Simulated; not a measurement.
# Simulated XPS, UPS and emission spectra of CsSnBr3, part 2 of 4

Aim: the valence spectrum of CsSnBr3 from He I to hard X-rays, and which orbitals make each feature.

DFT, PBE, plane-wave PAW, default files, scalar-relativistic (the session's first sound run).

So far: The structure; The base run.

**2. The base run (continued)**

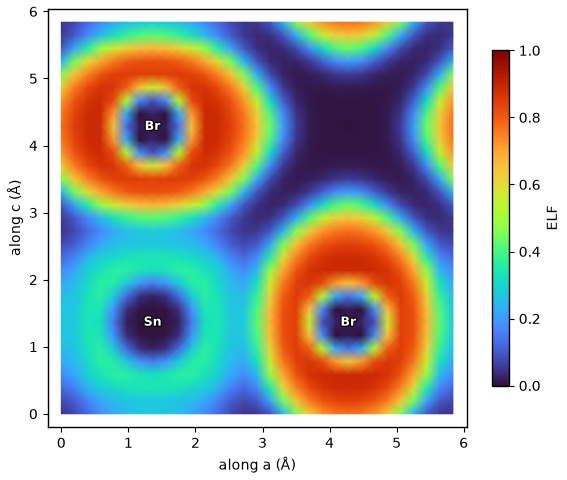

ELF in the ac plane at fractional y = 0.500, with atoms of Sn and Br within 0.2 Å of it. It is the smooth field of the valence electrons, not physical close to the nuclei. The map starts off the cell's origin, so that atoms lie inside it.

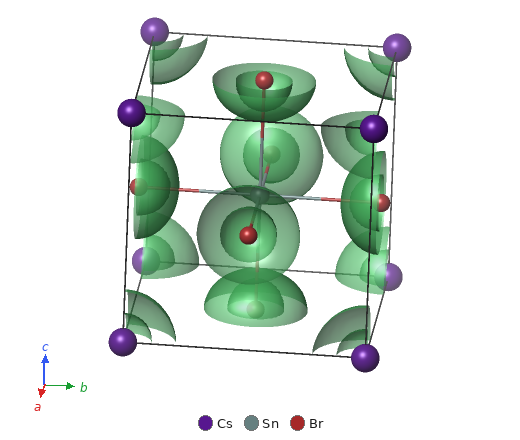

Surface of ELF = 0.82.

The spectra weight each projected shell by its atomic cross section (Dirac–Hartree–Slater) and angular factor, for linear light with the analyser at 10° from the polarisation. Broadening, on top of any smearing of the DOS itself: a Gaussian of 0.15 eV and a Lorentzian of 0.05 eV plus 0 times the binding energy (full widths), Fermi edge at 77 K. Curves are cut 10 eV under the photon energy, above any shell that the free atom's threshold puts out of reach, or at the lower edge of the window: 7.2 eV at 21.2 eV, 24 eV at 100 eV, 24 eV at 1486.7 eV, 24 eV at 5950 eV and 24 eV at 9251.7 eV. A star in tables and legends marks shells that hold the states left over by the projection (0.3 % of the filled ones), a stand-in for orbitals that the files don't project on. Dipole terms alone, which is rough above 3 keV; no background, satellites or final-state effects.

Share of each shell in the spectrum's area (%), by photon energy:

```
shell  21.2 eV  100 eV  1486.7 eV  5950 eV  9251.7 eV
Cs 5s      0.0     4.0        4.3     11.2       15.0
Cs 5p      0.0     2.5       10.5     18.3       18.6
Sn 5s      0.0     2.1        2.0      5.1        6.7
Sn 5p      1.7     0.2        0.9      1.4        1.4
Sn 4d      0.0    68.5       48.6     19.3       11.7
Br 4s      0.0    14.6       12.2     26.6       32.2
Br 4p     98.3     8.0       21.4     17.9       14.3
```

Cross sections used, in Mb an electron:

```
shell  21.2 eV  100 eV  1486.7 eV  5950 eV  9251.7 eV
Cs 5s        -   0.057     0.0013   9.3e-5     3.8e-5
Cs 5p      4.1   0.037     0.0011   6.0e-5     1.9e-5
Sn 5s   0.0091   0.032     6.1e-4   4.4e-5     1.8e-5
Sn 5p     0.64   0.012     3.7e-4   1.7e-5     5.4e-6
Sn 4d        -    0.20     0.0037   5.0e-5     1.0e-5
Br 4s        -   0.072     0.0013   7.8e-5     2.9e-5
Br 4p      3.2   0.032     8.7e-4   2.4e-5     6.5e-6
```

At this level the gap is 0.50 eV on the path.

**3. With spin–orbit coupling**

This step: DFT, PBE, plane-wave PAW, default files, with spin-orbit coupling.

Spin–orbit coupling splits and shifts levels of heavy atoms, so the bands are solved again with spinors.

input.yaml

```yaml
crystal:
  lattice:
    - [5.83900561, 0.0, 0.0]
    - [0.0, 5.83900561, 0.0]
    - [0.0, 0.0, 5.83900561]
  atoms:
    - { symbol: Cs, position: [0.0, 0.0, 0.0] }
    - { symbol: Sn, position: [0.5, 0.5, 0.5] }
    - { symbol: Br, position: [0.0, 0.5, 0.5] }
    - { symbol: Br, position: [0.5, 0.5, 0.0] }
    - { symbol: Br, position: [0.5, 0.0, 0.5] }
kpoints:
  mp_grid: { grid: [4, 4, 4] }
  band_path:
    path:
      - [[0.0, 0.0, 0.0], [0.0, 0.5, 0.0], [0.5, 0.5, 0.0], [0.0, 0.0, 0.0], [0.5, 0.5, 0.5], [0.0, 0.5, 0.0]]
      - [[0.5, 0.5, 0.5], [0.5, 0.5, 0.0]]
    npoints: 15
scf:
  occupations: { method: fermi_dirac, width: 0.02 }
  n_extra_bands: 28
hamiltonian:
  xc: pbe
  pseudopotentials: { kind: paw_fr }
output:
  forces: true
  stress: true
  dos:
    projected: true
    de: 0.05
    e_range: [-36, 12]
    nscf_kmesh: { grid: [8, 8, 8] }
    method: { smearing: { sigma: 0.08, scheme: gaussian } }
  fatbands: true
magnetization:
  noncollinear: true
  spin_orbit: true
```

Launch:

```sh
$ dft run input.yaml --threads 2 --pin off --max-ram 4096MiB --backend cpu --events-out ev --progress --plain --runs-dir out
```

Numbers of over 12 decimals in the logs are rounded to 6 here.

Log:

```text
[...]
non-collinear run that drives no moment, with spin-orbit: no starting moment large enough to seed its density (crystal.atoms[].spin), no starting occupations that ask for one, no magnetisation constraint and no magnetic field, so the semilocal B_xc is pinned to zero
Crystal: 5 atoms, lattice volume = 199.075 Å³
Basis set: ecut = 420 eV, 3887 PW (Γ), exchange–correlation on 80×80×80 points (8 copies of the dense FFT grid, shifted against one another)
Bands: 72, of which v1, the nominal top of the filled ones, is band 44 counted from 1 (43 counted from 0)
Symmetry: 48 space group operations + 48 with time reversal
[...]
k-points: 10 of 64
Projection manifold: j_resolved (fully-relativistic pseudo-atomic orbitals)
[...]
SCF iter   1: F=—  HF=-20059.034508 eV  |F-HF|=—  |Δ(HF+E_count)|=         —  Δρ=2.05e-2  dr2=1.87e0  dr2_m=0.00e0 (ungated)  ethr=3.10e-3  |M|=0.00e0 ∫|m|=0.00e0 μB  |m|>n=0.0e0 m-floor=0.0e0 τ_xc=0.0e0  β_m=0.30  ⟨swp⟩=8.9  Hψ=2070  notcnv=0  defer=86
[...]
spin=Noncollinear: Resta preconditioning applied to the charge; magnetization (m_x, m_y, m_z) channels mix plain (no charge-response kernel on spin).
SCF iter   2: F=—  HF=-20058.574052 eV  |F-HF|=—  |Δ(HF+E_count)|=   4.60e-1  Δρ=1.34e-2  dr2=9.26e-1  dr2_m=0.00e0 (ungated)  ethr=3.10e-3  |M|=0.00e0 ∫|m|=0.00e0 μB  |m|>n=0.0e0 m-floor=0.0e0 τ_xc=0.0e0  β_m=0.61  ⟨swp⟩=2.2  Hψ=454  notcnv=0  defer=218
[...]
spin=Noncollinear: Kerker preconditioning applied to the charge; magnetization (m_x, m_y, m_z) channels mix plain (no charge-response kernel on spin).
SCF iter   3: F=—  HF=-20058.161645 eV  |F-HF|=—  |Δ(HF+E_count)|=   4.12e-1  Δρ=3.63e-3  dr2=8.13e-2  dr2_m=0.00e0 (ungated)  ethr=2.10e-3  |M|=0.00e0 ∫|m|=0.00e0 μB  |m|>n=0.0e0 m-floor=0.0e0 τ_xc=0.0e0  β_m=0.81  ⟨swp⟩=3.3  Hψ=654  notcnv=0  defer=216
[...]
SCF iter  10: F=-20058.136570 eV  HF=-20058.136570 eV  |F-HF|=1.29e-8  |Δ(HF+E_count)|=   2.68e-7  Δρ=1.35e-6  dr2=5.82e-9  dr2_m=0.00e0 (ungated)  ethr=2.27e-10  |M|=0.00e0 ∫|m|=0.00e0 μB  |m|>n=0.0e0 m-floor=0.0e0 τ_xc=0.0e0  ⟨swp⟩=16.4  Hψ=2638  notcnv=0
SCF 1 converged in 10 iterations: F = -20058.136570 eV  dr2 = 5.82e-9
[...]
NSCF: frozen V_eff on 92 k-points
[...]
SCF converged after 10 iterations
Magnetization: |M| = 0.0000 μB,  M = (+0.0000, +0.0000, +0.0000) μB
Absolute magnetization: 0.0000 μB (∫|m|)
  site 0: m = (+0.0000, +0.0000, +0.0000) μB, |m| = 0.0000 μB  (R = 1.70 Å)
  site 1: m = (+0.0000, +0.0000, +0.0000) μB, |m| = 0.0000 μB  (R = 1.20 Å)
  site 2: m = (+0.0000, +0.0000, +0.0000) μB, |m| = 0.0000 μB  (R = 1.20 Å)
  site 3: m = (+0.0000, +0.0000, +0.0000) μB, |m| = 0.0000 μB  (R = 1.20 Å)
  site 4: m = (+0.0000, +0.0000, +0.0000) μB, |m| = 0.0000 μB  (R = 1.20 Å)
Free energy (F): -20058.136570 eV
[...]
Internal energy: -20058.136405 eV  (E = F + TS)
E sigma→0 (E₀):  -20058.136488 eV
Entropy (-TS):   -0.000166 eV (-0.033 meV/atom)
Fermi energy:    4.632019 eV
[...]
--- Stress (GPa, compression-positive) ---
        0.758707       0.000000       0.000000
       -0.000000       0.758707       0.000000
        0.000000       0.000000       0.758707
  P = ⅓ Tr σ = 0.7587 GPa (7.587 kbar)
--- Band table (eV; the first three rows and the last of 10) ---
  k-point 0: bands = [... 40 lower, 1.8364, 1.8364, 1.8364, 1.8364, 6.7853, 6.7853, 7.8245, 7.8245, ... 24 higher]
  k-point 1: bands = [... 40 lower, 1.7544, 1.7544, 1.8826, 1.8826, 7.3554, 7.3554, 7.7186, 7.7186, ... 24 higher]
  k-point 2: bands = [... 40 lower, 1.6833, 1.6833, 2.5801, 2.5801, 6.0025, 6.0025, 8.2141, 8.2141, ... 24 higher]
  k-point 9: bands = [... 40 lower, 2.1414, 2.1414, 4.5620, 4.5620, 4.7020, 4.7020, 5.1968, 5.1968, ... 24 higher]
```

Elapsed: 4.5 min, on 2 threads of Arm Neoverse V2, shared host; peak memory 1.5 GiB; 8.9 min of CPU time.

Numbers from this step:

| Item | Value |
| --- | --- |
| free energy | -20058.1366 eV |
| energy at zero smearing | -20058.1365 eV |
| Fermi energy | 4.632 eV |
| gap by band count | 0.1399 eV |
| pressure | 0.7587 GPa |
| DOS at the Fermi level | 0.027 states/eV/cell |

The electronic bands at the labelled points (eV, zero at the Fermi level; v1 is the highest filled band, c1 the lowest empty one):

```
    point     v4     v3     v2     v1    c1    c2    c3    c4
        Γ  -2.80  -2.80  -2.80  -2.80  2.15  2.15  3.19  3.19
        X  -2.95  -2.95  -2.05  -2.05  1.37  1.37  3.58  3.58
        M  -2.59  -2.59  -1.04  -1.04  0.73  0.73  1.12  1.12
        Γ  -2.80  -2.80  -2.80  -2.80  2.15  2.15  3.19  3.19
        R  -2.49  -2.49  -0.07  -0.07  0.07  0.07  0.56  0.56
        X  -2.95  -2.95  -2.05  -2.05  1.37  1.37  3.58  3.58
jump to R  -2.49  -2.49  -0.07  -0.07  0.07  0.07  0.56  0.56
        M  -2.59  -2.59  -1.04  -1.04  0.73  0.73  1.12  1.12
```

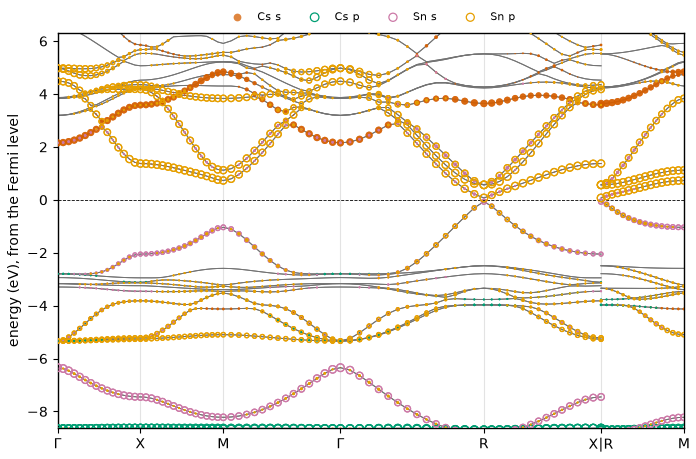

Electronic bands along the path; dots are coloured as in the legend, and their area grows with the weight.

The DOS has structure finer than the step of the table below, so its rows give means over 2.5 eV, whole bins alone (the curve runs from -24.6 to 6.67 eV). Peaks (eV: height): total -22.93: 21.1, -21.82: 34.4, -15.32: 18.0, -8.62: 22.6; Br 4p -4.92: 3.57, -3.92: 6.20, -3.23: 12.2, -2.92: 10.2; Cs 5p -10.22: 9.43, -8.62: 21.8; Sn 5s -8.22: 1.17, -8.03: 1.15, -7.72: 0.959, -2.12: 0.441; Sn 5p -15.32: 1.33, 1.57: 1.83, 2.67: 2.33, 3.88: 1.63.

* holds the states left over by the projection beside any projected weight of its own. Table of DOS by E, zero at the Fermi level; means over each step; 7 of 10 lines; values in states/eV/cell:

```
E (eV)  total    Br 4p    Cs 5p    Sn 5s    Sn 5p    Br 4s   Cs 6p*
 -22.5   4.80  0.00491        0   2.5e-5  0.00116  0.00314        0
 -20.0      0        0        0        0        0        0        0
 -17.5      0        0        0        0        0        0        0
 -15.0   2.40  0.00311  0.00107   0.0356    0.131     2.18        0
 -12.5      0        0        0        0        0        0        0
 -10.0   1.05   0.0122     1.02  0.00989  0.00114  0.00119   9.8e-5
  -7.5   2.15    0.256     1.35    0.490   0.0174   0.0318  0.00254
  -5.0   2.34     1.83        0   0.0327    0.381   0.0259   0.0208
  -2.5   4.77     4.42        0    0.167    0.110   0.0168   0.0487
   0.0  0.445   0.0766        0   0.0276    0.291   0.0328   0.0162
   2.5   2.05    0.322        0   0.0265    0.982   0.0876    0.364
   5.0   5.82    0.223        0  0.00547    0.404   0.0102     4.81
```

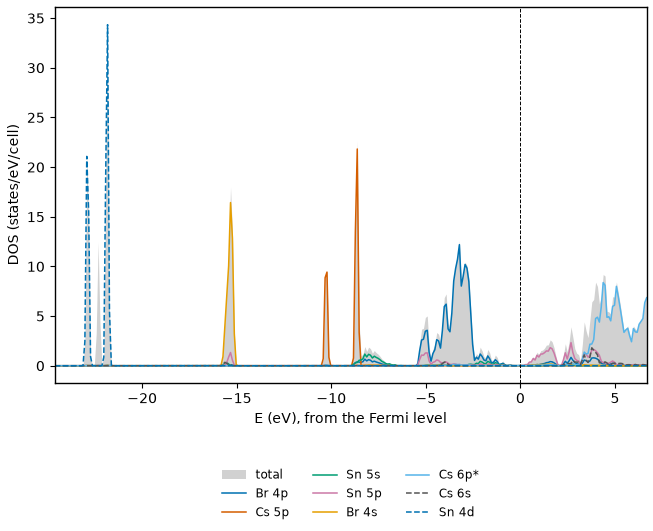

DOS, plotted against E.

Simulated valence spectra by photon energy, shown to 13 eV, since a deeper line would dwarf them at some energies; the 100 % can be that line's tail at the edge; this run's widths, added to any smearing of the DOS itself: Gaussian 0.6 eV, Lorentzian 0.2 eV. Table of intensity by binding energy, zero at the Fermi level; values in % of the maximum within 13 eV:

```
binding energy (eV)  21.2 eV  40.8 eV  150 eV  1486.7 eV  5414.7 eV
                  0    0.749    0.869   0.957      0.956      0.774
                  2     14.9     16.0    18.7       17.9       14.6
                  4     52.6     53.5    54.6       54.6       37.4
                  6     2.25     2.95    2.95       3.12       2.61
                  8        -     21.5    23.5       25.0       31.5
                 10        -     32.1    14.9       26.8       33.0
                 12        -    0.975   0.963       1.15       1.33
```

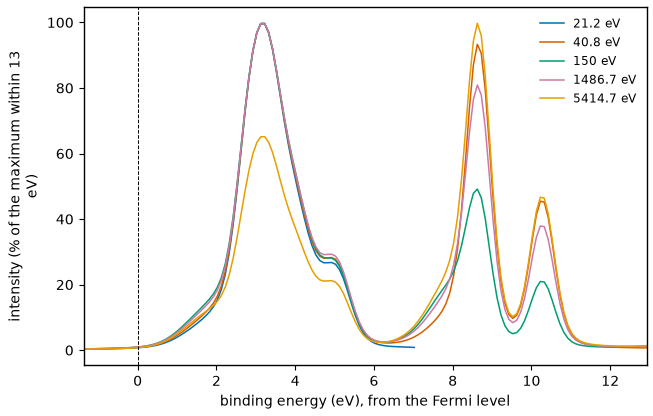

Intensity against binding energy.

Spectra as before, but with a recipe of its own (widths, and in some runs the light), which changes peak heights and what is resolved: Gaussian 0.6 eV, Lorentzian 0.2 eV plus 0 times the binding energy, linear light, analyser at 30°, Fermi edge at 77 K; some photon energies differ too.

The two runs compared:

```
                               quantity  this run  base run  difference
DOS at the Fermi level (states/eV/cell)     0.027         0       0.027
```

**4. With LDA**

This step: DFT, LDA, plane-wave PAW, default files, scalar-relativistic.

The run is repeated with LDA on the same cell, to see how much the levels hang on the functional.

input.yaml, as its differences from that of step 3:

```diff
@@ -20,6 +20,6 @@
   occupations: { method: fermi_dirac, width: 0.02 }
-  n_extra_bands: 28
+  n_extra_bands: 14
 hamiltonian:
-  xc: pbe
-  pseudopotentials: { kind: paw_fr }
+  xc: lda
+  pseudopotentials: { kind: paw }
 output:
@@ -32,6 +32,2 @@
     nscf_kmesh: { grid: [8, 8, 8] }
-    method: { smearing: { sigma: 0.08, scheme: gaussian } }
   fatbands: true
-magnetization:
-  noncollinear: true
-  spin_orbit: true
```

Log:

```text
[...]
Crystal: 5 atoms, lattice volume = 199.075 Å³
Basis set: ecut = 420 eV, 3887 PW (Γ)
Bands: 36, of which v1, the nominal top of the filled ones, is band 22 counted from 1 (21 counted from 0)
Symmetry: 48 space group operations
[...]
k-points: 10 of 64
[...]
SCF iter   1: F=—  HF=-19471.779140 eV  |F-HF|=—  |Δ(HF+E_count)|=         —  Δρ=3.93e-3  dr2=1.98e-2  ethr=1.77e-3  ⟨swp⟩=7.2  Hψ=1984  notcnv=0  defer=19
[...]
SCF iter   6: F=-19471.771385 eV  HF=-19471.771385 eV  |F-HF|=2.11e-8  |Δ(HF+E_count)|=   3.15e-7  Δρ=4.53e-6  dr2=6.73e-8  ethr=2.27e-10  ⟨swp⟩=11.4  Hψ=2437  notcnv=0
SCF 1 converged in 6 iterations: F = -19471.771385 eV  dr2 = 6.73e-8
[...]
SCF converged after 6 iterations
Free energy (F): -19471.771385 eV
[...]
Internal energy: -19471.771384 eV  (E = F + TS)
E sigma→0 (E₀):  -19471.771384 eV
Entropy (-TS):   -0.000001 eV (-0.000 meV/atom)
Fermi energy:    4.332995 eV
[...]
--- Stress (GPa, compression-positive) ---
       -1.742913      -0.000000       0.000000
        0.000000      -1.742913       0.000000
        0.000000       0.000000      -1.742913
  P = ⅓ Tr σ = -1.7429 GPa (-17.429 kbar)
--- Band table (eV; the first three rows and the last of 10) ---
  k-point 0: bands = [... 18 lower, 1.2495, 1.3825, 1.3825, 1.3825, 6.1147, 7.2715, 7.2715, 7.9873, ... 10 higher]
  k-point 1: bands = [... 18 lower, 1.1735, 1.3137, 1.3137, 1.4576, 6.7164, 7.3002, 7.6646, 7.7421, ... 10 higher]
  k-point 2: bands = [... 18 lower, 1.1017, 1.2603, 1.2603, 2.1954, 5.5741, 7.6200, 8.2262, 8.3568, ... 10 higher]
  k-point 9: bands = [... 18 lower, 1.7615, 1.7615, 1.7615, 4.1293, 4.5587, 4.5587, 4.5587, 7.6530, ... 10 higher]
```

Wall time 16 s (2 threads); peak memory 0.58 GiB.

This step gave:

- free energy: -19471.7714 eV
- Fermi energy: 4.333 eV
- gap by band count: 0.4294 eV
- pressure: -1.743 GPa
- share of occupied states in no projected shell: 0.0032 of the occupied states in the window
- DOS at the Fermi level: 0 states/eV/cell
- gap on the path: 0.4290 eV

The electronic bands at the labelled points (eV, zero at the Fermi level; v1 is the highest filled band, c1 the lowest empty one):

```
    point     v4     v3     v2     v1    c1    c2    c3    c4
        Γ  -3.08  -2.95  -2.95  -2.95  1.78  2.94  2.94  3.65
        X  -3.23  -3.07  -3.07  -2.14  1.24  3.29  3.89  4.02
        M  -3.35  -3.35  -2.58  -1.15  0.78  0.78  3.68  4.09
        Γ  -3.08  -2.95  -2.95  -2.95  1.78  2.94  2.94  3.65
        R  -2.57  -2.57  -2.57  -0.20  0.23  0.23  0.23  3.32
        X  -3.23  -3.07  -3.07  -2.14  1.24  3.29  3.89  4.02
jump to R  -2.57  -2.57  -2.57  -0.20  0.23  0.23  0.23  3.32
        M  -3.35  -3.35  -2.58  -1.15  0.78  0.78  3.68  4.09
```

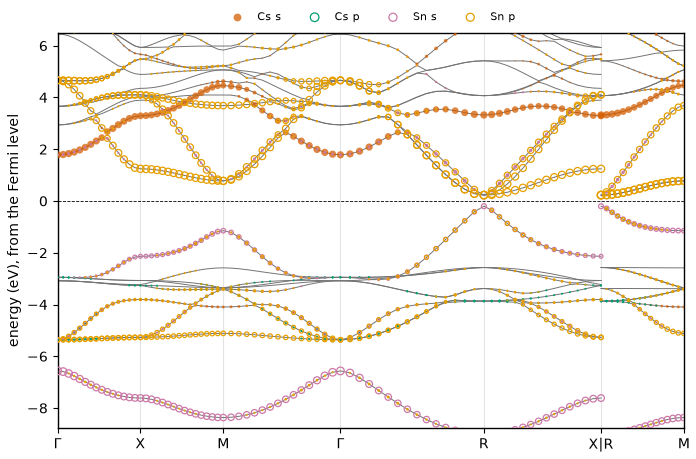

Electronic bands along the path; dots are coloured as in the legend, and their area grows with the weight.

The DOS has structure finer than the step of the table below, so its rows give means over 2 eV, whole bins alone (the curve runs from -23.8 to 6.38 eV). Peaks (eV: height): total -22.2: 100, -15.3: 17.8, -9.0: 33.2, -3.0: 17.6; Br 4p -3.9: 8.81, -3.0: 17.2; Cs 5p -9.0: 32.9; Sn 5p -15.4: 1.62, 1.2: 1.61, 3.6: 1.71, 3.8: 1.85; Sn 5s -15.6: 0.419, -8.3: 1.20, -2.1: 0.373.

* holds the states left over by the projection beside any projected weight of its own. The DOS by E, zero at the Fermi level; means over each step; 7 of 10 lines; values in states/eV/cell:

```
E (eV)  total    Br 4p    Cs 5p    Sn 5p    Sn 5s    Br 4s   Cs 6p*
   -22   6.00  0.00628        0  0.00146   3.2e-5  0.00401        0
   -20      0        0        0        0        0        0        0
   -18      0        0        0        0        0        0        0
   -16   3.00  0.00393  0.00130    0.163   0.0451     2.73        0
   -14      0        0        0        0        0        0        0
   -12      0        0        0        0        0        0        0
   -10   2.38   0.0206     2.35  0.00358  0.00100  0.00286   3.9e-4
    -8   1.61    0.298    0.617   0.0182    0.632   0.0390  0.00305
    -6  0.717    0.492        0    0.205   0.0117  0.00347  0.00448
    -4   5.62     5.04        0    0.342   0.0473   0.0388   0.0675
    -2   2.66     2.30        0   0.0971    0.210   0.0146   0.0231
     0  0.336   0.0357        0    0.251  0.00650   0.0289   0.0134
     2   1.83    0.311        0     1.05   0.0307    0.107    0.133
     4   5.97    0.384        0    0.736  0.00863   0.0215     4.27
```

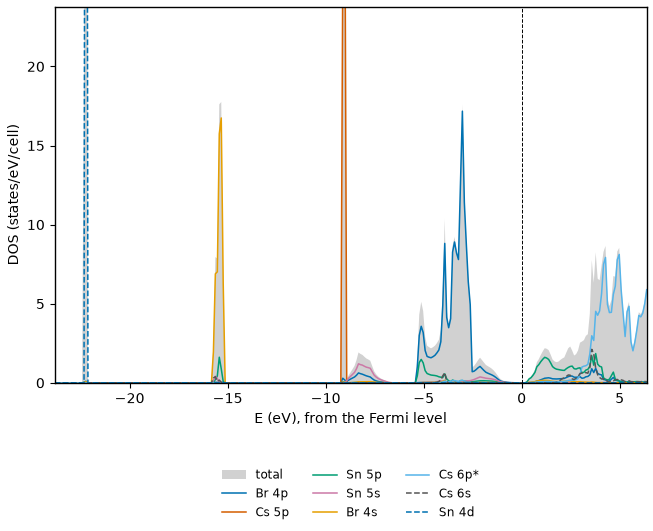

DOS against E. The peaks of deep states run off the scale.

Simulated valence spectra by photon energy, shown to 13 eV, since a deeper line would dwarf them at some energies; the 100 % can be that line's tail at the edge; this run's widths, added to any smearing of the DOS itself: Gaussian 0.3 eV, Lorentzian 0.05 eV plus 0.03 an eV of depth. The intensity by binding energy, zero at the Fermi level; values in % of the maximum within 13 eV:

```
binding energy (eV)  21.2 eV  100 eV  1486.7 eV  5950 eV  8047.8 eV
                 -1    0.193   0.413      0.344    0.211      0.197
                  0    0.345   0.610      0.525    0.324      0.303
                  1     1.85    2.89       2.53     1.84       1.81
                  2     10.0    13.7       12.2     8.53       8.25
                  3     98.0    98.1       94.2     51.3       44.7
                  4     42.5    45.4       43.0     24.7       22.0
                  5     22.6    24.8       24.0     14.5       13.0
                  6     1.20    2.23       2.02     1.43       1.37
                  7    0.520    3.92       3.20     3.12       3.28
                  8        -    16.5       13.4     13.7       14.5
                  9        -    87.8       93.1     93.1       93.1
                 10        -    5.17       5.10     4.91       4.92
                 11        -    2.12       1.78     1.57       1.58
                 12        -    1.98       1.45     1.23       1.26
```

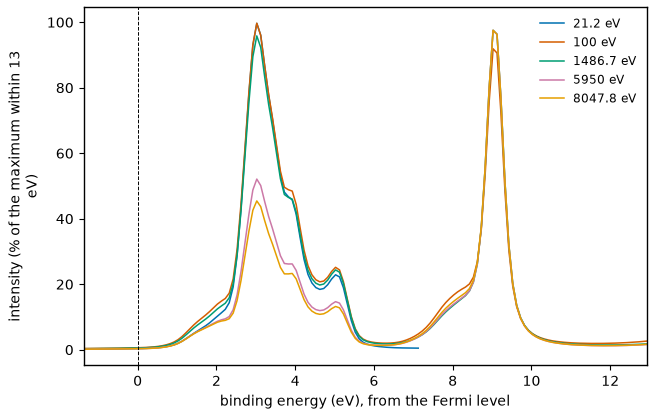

Intensity, plotted against binding energy.

Spectra as before, but with a recipe of its own (widths, and in some runs the light), which changes peak heights and what is resolved: Gaussian 0.3 eV, Lorentzian 0.05 eV plus 0.03 times the binding energy, unpolarised light, analyser at 54.7°, Fermi edge at 300 K; some photon energies differ too.

Side by side:

```
            quantity  this run  base run  difference
gap on the path (eV)   0.42900     0.497     -0.0680
```

The two runs differ clearly in the gap on the path: 0.429 eV against 0.497 eV.

At this level the gap is 0.43 eV on the path.

(Continued in part 3 of 4.)

[Logs are printed without paths, hosts, clocks, repeated set-up lines and the standing remarks that a program may print on its own settings, such as how far it seeks lower states.]

[Hosts, paths, dates, database ids (printed as entryN), source tags and the programs' standing remarks are cut or masked in the printed files.]

[Maps of the electrostatic potential energy from the program leave out the sawtooth potential of an applied field or a dipole correction, so their vacuum need not be flat; work functions include it.]

[Peak lists hold at most the 14 tallest peaks of each spectrum; further lines can be left out.]
